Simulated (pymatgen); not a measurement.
# X-ray and neutron powder patterns of Ba₄Al₅

Ba₄Al₅, hexagonal, space group P6̄m2 (No. 187), with a = 6.117 Å and c = 18.041 Å (computed by DFT). The two patterns below are simulations from the same structure, for Cu Kα₁ radiation (1.5406 Å) and neutrons of 1.225 Å (without magnetic scattering). The axis d doesn’t depend on the wavelength, so lines of the same planes stand at the same place.

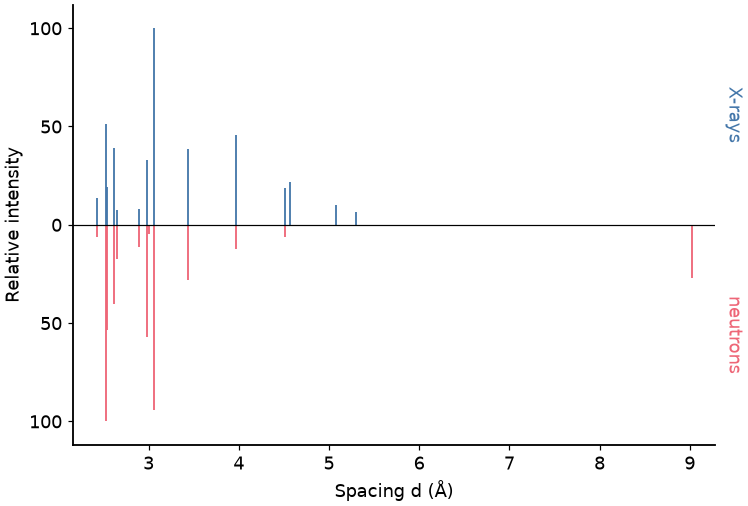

In the range that both cover, (110) (d = 3.058 Å) is the strongest line with X-rays and (114) (d = 2.531 Å) with neutrons. (114) goes from 51 % with X-rays to 100 % with neutrons. (103) goes from 46 % with X-rays to 12 % with neutrons. X-rays scatter from electrons, so Ba with 56 of them outweighs Al with 13, and the atoms' scattering falls off towards small d. Neutrons scatter from nuclei, without such a fall-off, and with scattering lengths that have nothing to do with the number of electrons: 5.1 fm for Ba and 3.4 fm for Al. Both patterns are scaled to their strongest line in the range shown; lines under about 2 % are missing. The structure is taken as given: this run doesn't tell whether it is the form that the compound takes at room conditions.

Measured cost of the runs behind these results (pymatgen, Ba4Al5), all on 1 thread of Arm Neoverse N1, shared host:

| run | wall time |
| --- | --- |
| X-ray powder pattern | 2.4 s |
| neutron powder pattern | 2.5 s |
